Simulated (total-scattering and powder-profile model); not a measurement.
# How far must one measure? G(r) of Mn₂Ga₅ and the range of Q

Mn₂Ga₅, tetragonal, space group P4/mbm (No. 127), a = 8.859 Å and c = 2.709 Å. G(r) was computed from the structure for X-rays, with the data cut at Q = 8, 20 and 35 Å⁻¹.

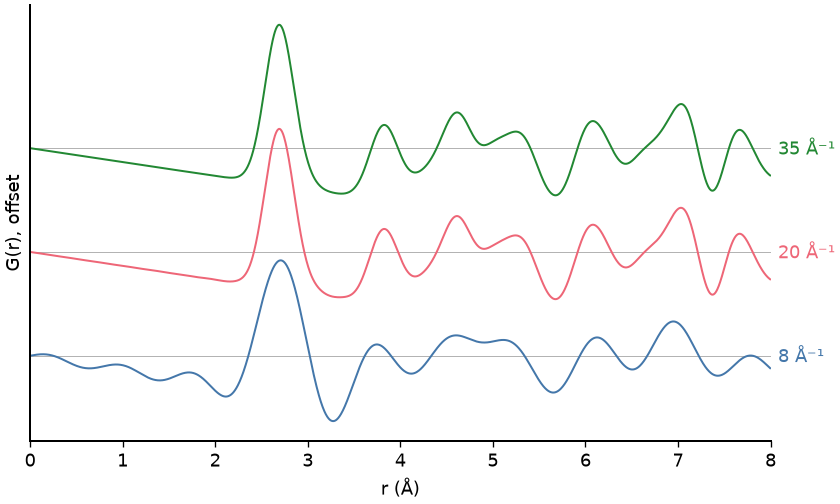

Two distances can be told apart only if they differ by about π/Q_max, which is 0.39 Å at 8 Å⁻¹ and 0.09 Å at 35 Å⁻¹. Thermal motion sets another limit: the pairs at the first distance alone give a peak about 0.35 Å wide, however far the data go. The cut also leaves ripples around every peak, with a period of about 2π/Q_max, 0.79 Å in the lowest curve. They are no distances, though they look like small peaks.
